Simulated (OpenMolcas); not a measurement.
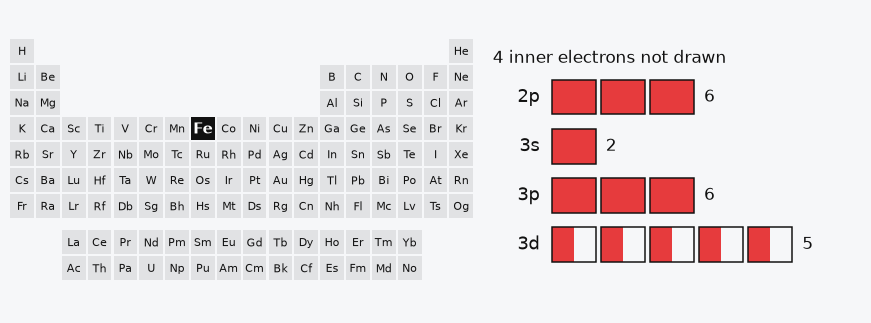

Figure 1. Left, the place of iron in the periodic table; right, the outer shells of the leading configuration of the lowest level: a box for each of the 2l + 1 orbitals, shaded by the share of the shell that is filled, with the electron count at the right.

## Multiconfigurational calculation for Fe³⁺ (part 1 of 2)

Fe³⁺, among 6 point charges of −1 e at 2.14 Å, trigonal antiprism (D3d), axial distortion 1.1, whose field is part of the energies. Computed at this level: state-averaged CASSCF, active space 5 electrons in the shell 3d, basis ANO-RCC-VDZP, DKH2 scalar Hamiltonian, spin-orbit coupling by RASSI with atomic mean-field integrals (OpenMolcas).

**Input file**
```
&GATEWAY
Coord
1

Fe 0.0 0.0 0.0
Basis=ANO-RCC-VDZP
Group=XYZ
NoMove
AngMom=0.0 0.0 0.0
AMFI
XField
3 Angstrom 0
0.000000 1.857188 1.063227 -1.000000
1.608372 -0.928594 1.063227 -1.000000
1.608372 0.928594 -1.063227 -1.000000
&SEWARD
&RASSCF
FileOrb=start.orb
Symmetry=1
Spin=6
nActEl=5 0 0
Inactive=3 6
Ras2=5 0
CIRoot=1 1 1
SDav=1
CIMx=300
Iter=120 100
PrWF=0.3
OrbListing=Nothing
MaxOrb=0
>>> COPY $Project.JobIph JOB001
&RASSCF
FileOrb=start.orb
Symmetry=1
Spin=4
nActEl=5 0 0
Inactive=3 6
Ras2=5 0
CIRoot=24 24 1
SDav=24
CIMx=300
Iter=120 100
PrWF=0.3
OrbListing=Nothing
MaxOrb=0
>>> COPY $Project.JobIph JOB002
&RASSCF
FileOrb=start.orb
Symmetry=1
Spin=2
nActEl=5 0 0
Inactive=3 6
Ras2=5 0
CIRoot=75 75 1
SDav=75
CIMx=300
Iter=120 100
PrWF=0.3
OrbListing=Nothing
MaxOrb=0
>>> COPY $Project.JobIph JOB003
&RASSI
NrOfJobIphs=3 1 24 75
1
1 2 3 4 5 6 7 8 9 10 11 12 13 14 15 16 17 18 19 20 21 22 23 24
1 2 3 4 5 6 7 8 9 10 11 12 13 14 15 16 17 18 19 20 21 22 23 24 25 26 27
28 29 30 31 32 33 34 35 36 37 38 39 40 41 42 43 44 45 46 47 48 49 50 51
52 53 54 55 56 57 58 59 60 61 62 63 64 65 66 67 68 69 70 71 72 73 74 75
IphNames
JOB001
JOB002
JOB003
EJob
SpinOrbit
DIPRint=1.0
SOCoupling=1000.0
Subsets=2
Property=9
'ANGMOM' 1 'ANGMOM' 2 'ANGMOM' 3 'MLTPL  1' 1 'MLTPL  1' 2 'MLTPL  1' 3
'AMFI' 1 'AMFI' 2 'AMFI' 3
SOProperty=3
'ANGMOM' 1 'ANGMOM' 2 'ANGMOM' 3
```

The file start.orb holds starting orbitals from an earlier step. A driver script formed the levels outside the program, from RASSI's spin-orbit matrix and the active-space energies, averaged over the components of each term or state.

Command:
```bash
OMP_NUM_THREADS=1 MOLCAS_MEM=1689 MOLCAS_PROJECT=a pymolcas a.inp > a.log  # once for each step of the input, in one work folder
```

**Output (extracts)**
```
--- SEWARD ---
Basis set label: FE.ANO-RCC...5S4P2D1F.

      Electronic valence basis set:
      ------------------
      Associated Effective Charge  26.000000 au
      Associated Actual Charge     26.000000 au
      Nuclear Model: Point charge

      Shell  nPrim  nBasis  Cartesian Spherical Contaminant
         s      21       5        X
         p      15       4        X
         d      10       2                 X
         f       6       1                 X
                  Relativistic Douglas-Kroll-Hess integrals:
                    - DKH order of Hamiltonian: 2
                    - DKH order of Properties : 0
                  Atomic mean-field integrals
--- RASSCF ---
Wave function specifications:
      -----------------------------

      Number of closed shell electrons          18
      Number of electrons in active shells       5
      Max number of holes in RAS1 space          0
      Max nr of electrons in RAS3 space          0
      Number of inactive orbitals                9
      Number of active orbitals                  5
      Number of secondary orbitals              20
      Spin quantum number                      2.5
      State symmetry                             1
Orbital specifications:
      -----------------------

      Symmetry species                           1   2
                                                ag  au
      Frozen orbitals                            0   0
      Inactive orbitals                          3   6
      Active orbitals                            5   0
      RAS1 orbitals                              0   0
      RAS2 orbitals                              5   0
      RAS3 orbitals                              0   0
      Secondary orbitals                         7  13
      Deleted orbitals                           0   0
      Number of basis functions                 15  19
      Number of CSFs                             1
      Number of root(s) required                 1
      Iter CI   SX   CI       RASSCF       Energy    max ROT     max BLB   max BLB  Level Ln srch  Step   QN
          iter iter root      energy       change     param      element    value   shift minimum  type update
 Nr of preliminary CI iterations:   1
      Total energies have been shifted. Add                -1000.00 au
        1   1    6    1  -273.64180941    0.00E+00   1.84E-01*   4  10 2 -3.84E-01*  0.00   0.00    SX    NO
        2   1    6    1  -273.89295164   -2.51E-01* -6.40E-02    6  12 2  2.81E-01*  0.08   0.00    SX    NO
        3   1    5    1  -273.91832748   -2.54E-02*  4.55E-02    4  10 2 -1.01E-01*  0.00   0.00    SX    NO
        4   1    5    1  -273.92522321   -6.90E-03* -2.81E-02    6  12 2  7.15E-02*  0.01   0.00    SX    NO
        5   1    5    1  -273.92759674   -2.37E-03* -1.07E-02    5  11 2 -4.46E-02*  0.00   0.60    QN   YES
        6   1    4    1  -273.92945839   -1.86E-03*  8.10E-04    4  10 2 -2.22E-03*  0.00   1.07    QN   YES
        7   1    3    1  -273.92946569   -7.30E-06*  1.28E-04    4  10 2  9.17E-05   0.00   0.99    QN   YES
        8   1    3    1  -273.92946570   -9.36E-09   4.68E-05    6  10 1 -4.91E-05   0.00   0.66    QN   YES
      Convergence after  8 iterations
        9   1    3    1  -273.92946571   -3.85E-09   4.68E-05    4  11 1  1.01E-06   0.00   0.66    QN   YES
      Natural orbitals and occupation numbers for root  1
      sym 1:   1.000000   1.000000   1.000000   1.000000   1.000000
::    RASSCF root number  1 Total energy:  -1273.92946571
--- RASSCF ---
Wave function specifications:
      -----------------------------

      Number of closed shell electrons          18
      Number of electrons in active shells       5
      Max number of holes in RAS1 space          0
      Max nr of electrons in RAS3 space          0
      Number of inactive orbitals                9
      Number of active orbitals                  5
      Number of secondary orbitals              20
      Spin quantum number                      1.5
      State symmetry                             1
Orbital specifications:
      -----------------------

      Symmetry species                           1   2
                                                ag  au
      Frozen orbitals                            0   0
      Inactive orbitals                          3   6
      Active orbitals                            5   0
      RAS1 orbitals                              0   0
      RAS2 orbitals                              5   0
      RAS3 orbitals                              0   0
      Secondary orbitals                         7  13
      Deleted orbitals                           0   0
      Number of basis functions                 15  19
      Number of CSFs                            24
      Number of root(s) required                24
      Iter CI   SX   CI       RASSCF       Energy    max ROT     max BLB   max BLB  Level Ln srch  Step   QN
          iter iter root      energy       change     param      element    value   shift minimum  type update
 Nr of preliminary CI iterations:   1
      Total energies have been shifted. Add                -1000.00 au
        1   1    5    0  -273.71248496    0.00E+00   1.74E-02    8  15 1 -2.37E-02*  0.00   0.00    SX    NO
        2   1    5    0  -273.71356779   -1.08E-03* -8.08E-03    5  11 2 -2.47E-02*  0.00   0.00    SX    NO
        3   1    5    0  -273.71380394   -2.36E-04* -5.73E-03    5  11 2  1.33E-02*  0.00   0.00    SX    NO
        4   1    5    0  -273.71389897   -9.50E-05* -3.71E-03    5  11 2 -9.08E-03*  0.00   0.00    SX    NO
        5   1    5    0  -273.71394072   -4.18E-05* -1.47E-03    5  11 2  5.93E-03*  0.00   0.60    QN   YES
        6   1    3    0  -273.71397207   -3.14E-05*  7.38E-06    6  10 2  2.96E-05   0.00   1.00    QN   YES
        7   1    3    0  -273.71397208   -5.69E-10   3.64E-06    6  10 1 -2.63E-06   0.00   0.95    QN   YES
      Convergence after  7 iterations
        8   1    3    0  -273.71397208   -9.32E-12   3.64E-06    6  10 1  9.09E-07   0.00   0.95    QN   YES
      Natural orbitals and occupation numbers for root  1
      sym 1:   1.058097   0.723625   1.001729   1.274649   0.941900
      Natural orbitals and occupation numbers for root  2
      sym 1:   1.275507   0.729231   1.065210   0.928626   1.001427
      Natural orbitals and occupation numbers for root  3
      sym 1:   0.813266   1.186734   1.186734   1.000000   0.813266
::    RASSCF root number  1 Total energy:  -1273.76049344
::    RASSCF root number  2 Total energy:  -1273.76049344
::    RASSCF root number  3 Total energy:  -1273.76035511
::    RASSCF root number  4 Total energy:  -1273.75982169
::    RASSCF root number  5 Total energy:  -1273.75982169
::    RASSCF root number  6 Total energy:  -1273.75977371
::    RASSCF root number  7 Total energy:  -1273.75930867
::    RASSCF root number  8 Total energy:  -1273.75913401
::    RASSCF root number  9 Total energy:  -1273.75913401
::    RASSCF root number 10 Total energy:  -1273.73353597
::    RASSCF root number 11 Total energy:  -1273.73353597
::    RASSCF root number 12 Total energy:  -1273.73165922
::    RASSCF root number 13 Total energy:  -1273.71938472
::    RASSCF root number 14 Total energy:  -1273.71938472
::    RASSCF root number 15 Total energy:  -1273.71798993
::    RASSCF root number 16 Total energy:  -1273.71660605
::    RASSCF root number 17 Total energy:  -1273.71660605
::    RASSCF root number 18 Total energy:  -1273.64545403
::    RASSCF root number 19 Total energy:  -1273.64480601
::    RASSCF root number 20 Total energy:  -1273.64480601
::    RASSCF root number 21 Total energy:  -1273.64363167
::    RASSCF root number 22 Total energy:  -1273.64331767
::    RASSCF root number 23 Total energy:  -1273.64331767
::    RASSCF root number 24 Total energy:  -1273.64295835
--- RASSCF ---
Wave function specifications:
      -----------------------------

      Number of closed shell electrons          18
      Number of electrons in active shells       5
      Max number of holes in RAS1 space          0
      Max nr of electrons in RAS3 space          0
      Number of inactive orbitals                9
      Number of active orbitals                  5
      Number of secondary orbitals              20
      Spin quantum number                      0.5
      State symmetry                             1
Orbital specifications:
      -----------------------

      Symmetry species                           1   2
                                                ag  au
      Frozen orbitals                            0   0
      Inactive orbitals                          3   6
      Active orbitals                            5   0
      RAS1 orbitals                              0   0
      RAS2 orbitals                              5   0
      RAS3 orbitals                              0   0
      Secondary orbitals                         7  13
      Deleted orbitals                           0   0
      Number of basis functions                 15  19
      Number of CSFs                            75
      Number of root(s) required                75
      Iter CI   SX   CI       RASSCF       Energy    max ROT     max BLB   max BLB  Level Ln srch  Step   QN
          iter iter root      energy       change     param      element    value   shift minimum  type update
 Nr of preliminary CI iterations:   1
      Total energies have been shifted. Add                -1000.00 au
        1   1    5    0  -273.58557260    0.00E+00   9.10E-03    4  11 1 -1.29E-02*  0.00   0.00    SX    NO
        2   1    5    0  -273.58596840   -3.96E-04*  4.10E-03    5  11 2 -1.50E-02*  0.00   0.00    SX    NO
        3   1    5    0  -273.58605321   -8.48E-05* -2.92E-03    5  11 2  8.00E-03*  0.00   0.00    SX    NO
        4   1    5    0  -273.58608774   -3.45E-05*  1.89E-03    5  11 2 -5.49E-03*  0.00   0.00    SX    NO
        5   1    4    0  -273.58610278   -1.50E-05*  7.49E-04    5  11 2  3.58E-03*  0.00   0.60    QN   YES
        6   1    3    0  -273.58611413   -1.14E-05* -1.94E-06    6  10 2  9.55E-06   0.00   1.00    QN   YES
        7   1    2    0  -273.58611413   -7.48E-11  -4.12E-07    6  10 1 -2.81E-07   0.00   0.99    QN   YES
      Convergence after  7 iterations
        8   1    2    0  -273.58611413   -2.27E-12  -4.12E-07    6  10 1  1.02E-07   0.00   0.99    QN   YES
      Natural orbitals and occupation numbers for root  1
      sym 1:   0.787623   1.012328   1.206213   1.206213   0.787623
      Natural orbitals and occupation numbers for root  2
      sym 1:   0.824657   1.198479   1.022134   1.151987   0.802743
      Natural orbitals and occupation numbers for root  3
      sym 1:   0.810038   1.156841   1.195242   1.020661   0.817219
::    RASSCF root number  1 Total energy:  -1273.68839856
::    RASSCF root number  2 Total energy:  -1273.68830499
::    RASSCF root number  3 Total energy:  -1273.68830499
::    RASSCF root number  4 Total energy:  -1273.68820424
::    RASSCF root number  5 Total energy:  -1273.68794177
::    RASSCF root number  6 Total energy:  -1273.68794177
::    RASSCF root number  7 Total energy:  -1273.68781538
::    RASSCF root number  8 Total energy:  -1273.68781538
::    RASSCF root number  9 Total energy:  -1273.68774995
::    RASSCF root number 10 Total energy:  -1273.68773007
::    RASSCF root number 11 Total energy:  -1273.68773007
::    RASSCF root number 12 Total energy:  -1273.68755250
::    RASSCF root number 13 Total energy:  -1273.68713327
::    RASSCF root number 14 Total energy:  -1273.65824460
::    RASSCF root number 15 Total energy:  -1273.65805561
::    RASSCF root number 16 Total energy:  -1273.65805561
::    RASSCF root number 17 Total energy:  -1273.65561168
::    RASSCF root number 18 Total energy:  -1273.65561168
::    RASSCF root number 19 Total energy:  -1273.64993576
::    RASSCF root number 20 Total energy:  -1273.64967306
::    RASSCF root number 21 Total energy:  -1273.64937511
::    RASSCF root number 22 Total energy:  -1273.64937511
::    RASSCF root number 23 Total energy:  -1273.64738785
::    RASSCF root number 24 Total energy:  -1273.64703203
::    RASSCF root number 25 Total energy:  -1273.64703203
::    RASSCF root number 26 Total energy:  -1273.63471577
::    RASSCF root number 27 Total energy:  -1273.63471577
::    RASSCF root number 28 Total energy:  -1273.63439067
::    RASSCF root number 29 Total energy:  -1273.63276228
::    RASSCF root number 30 Total energy:  -1273.63276228
```

(Continued in part 2.) Outcome of the run: converged.

The OpenMolcas run behind this needed 24 s of wall time on one thread of Arm Neoverse V1. The host was shared with other jobs.
